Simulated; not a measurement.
# CdF₂: absorption of a single sheet

A sheet of CdF₂, a = 3.862 Å in the plane. Its cell was built from a single layer of CdCl₂, with all Cl replaced by F. The program computed the response with PBE, for independent particles, on a mesh of 16 × 16 × 1 k-points, with Gaussian lines of 0.33 eV full width. The curve is for a free sheet in a vacuum, with light falling on it at a right angle.

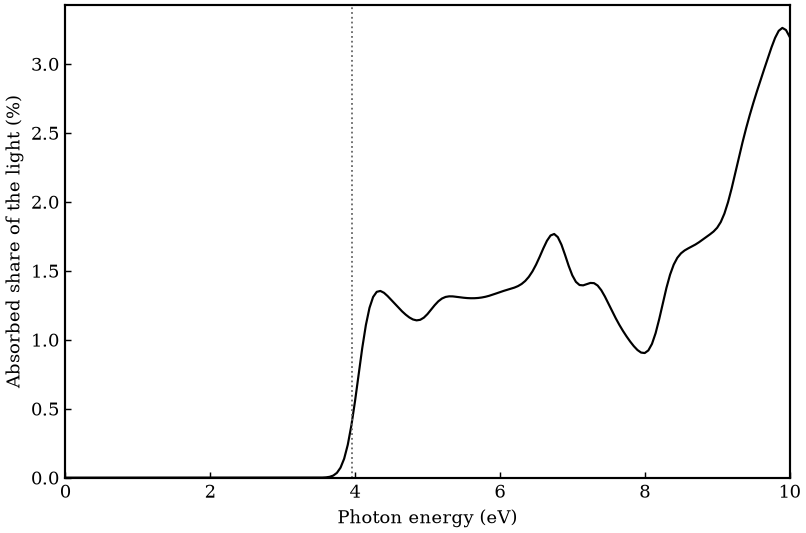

The dotted line marks the smallest vertical gap on the mesh, 3.95 eV. In the range drawn absorption is largest at the end of the plot, with 3.3 %. The first maximum lies at 4.3 eV with 1.4 %. At 5 eV it absorbs 1.2 %.

The attraction between electron and hole, which binds excitons especially strongly in sheets, is left out. Local fields are left out too. PBE as a rule gives too small a gap, which the missing attraction, strong in sheets, offsets in part. Whether the sheet is stable in this form isn't tested.

Measured cost: 16 s on 4 threads of Intel Xeon Platinum 8559C (Emerald Rapids), shared host (SCF and optical response, PBE, CdF2, 3 atoms, k-mesh 6×6×1, cutoff 420 eV, dense mesh 16×16×1).
